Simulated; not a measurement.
# Dielectric function of CdSe

Cadmoselite (CdSe) in the hexagonal space group P6₃mc; a = 4.300 Å and c = 7.020 Å. The response was computed with PBE, for independent particles, on a mesh of 9 × 9 × 4 k-points, with Gaussian lines of 0.25 eV full width.

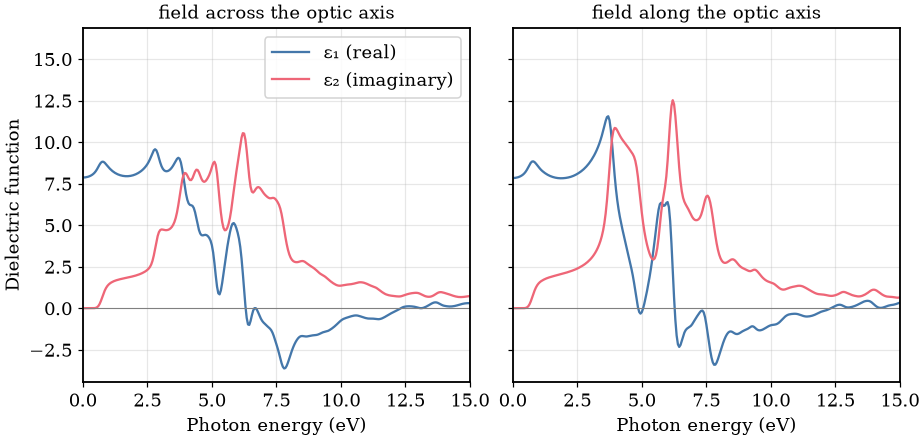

The curve of ε₁ starts from ε∞ = 7.86 with the field across the optic axis, which gives a refractive index of 2.80 for light well below the gap. ε₂ is largest at 6.2 eV, where it reaches 10.5, with further clear peaks at 4.4 and 5.1 eV. ε₁ first turns negative at 6.3 eV. With the field along the optic axis, ε₁ starts from 7.83 (an index of 2.80). ε₂ is largest at 6.2 eV, where it reaches 12.5, with further clear peaks at 4.0 and 7.5 eV. The smallest vertical gap on the mesh is 0.70 eV.

Weak waves in the curves can still stem from the k-mesh. The attraction between electron and hole is left out; it would move strength to lower energies. Local fields are left out too. The gap of PBE is as a rule too small: direct transitions that show just above it here may need more energy in the real crystal.

The run (SCF and optical response, PBE, CdSe, 4 atoms, k-mesh 6×6×3, cutoff 420 eV, dense mesh 9×9×4) took 68 s on 4 threads of Arm Neoverse V2, shared host.
